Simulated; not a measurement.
# Energy along a hop: V_Na in NaTaO₃

A Na vacancy in NaTaO₃ (Pnma), in a supercell of 40 atoms with charge −1. A path for a Na atom between two relaxed sites was found by the nudged elastic band method with three images, the highest of which climbs to the saddle (PBEsol). Points are images; the line only guides the eye.

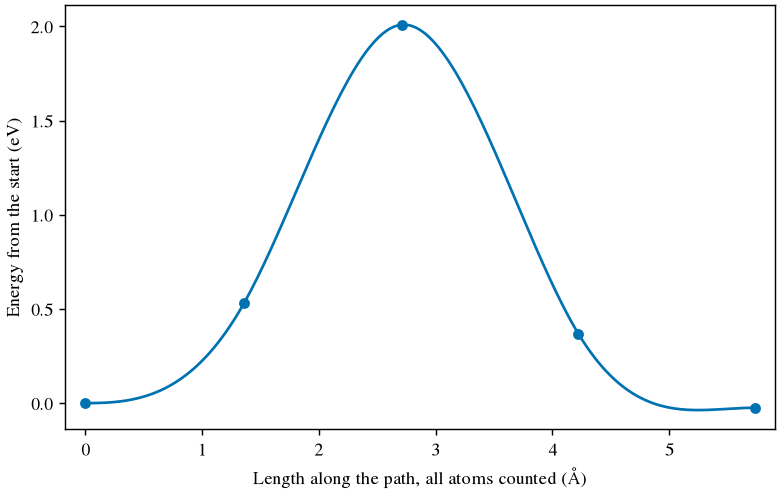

The barrier is 2.01 eV forwards and 2.03 eV back; the end lies 0.02 eV below the start. At the highest image the moving Na atom is 2.08 Å from its nearest neighbour, an O atom, against 2.35 Å at the start. With an assumed attempt frequency of 10¹³ per second, that means less than one hop in a quarter of an hour at 600 K. Charged cells stand in a uniform background. The host's structure is taken as given; whether NaTaO₃ has it at room conditions isn't tested.

Unless a measurement is named, the values are calculated.

The run (nudged elastic band, PBEsol, Na7Ta8O24, 39 atoms, charge -1, k-mesh 1×1×1, cutoff 420 eV) took 4.4 min on 4 threads of Arm Neoverse V2, shared host.
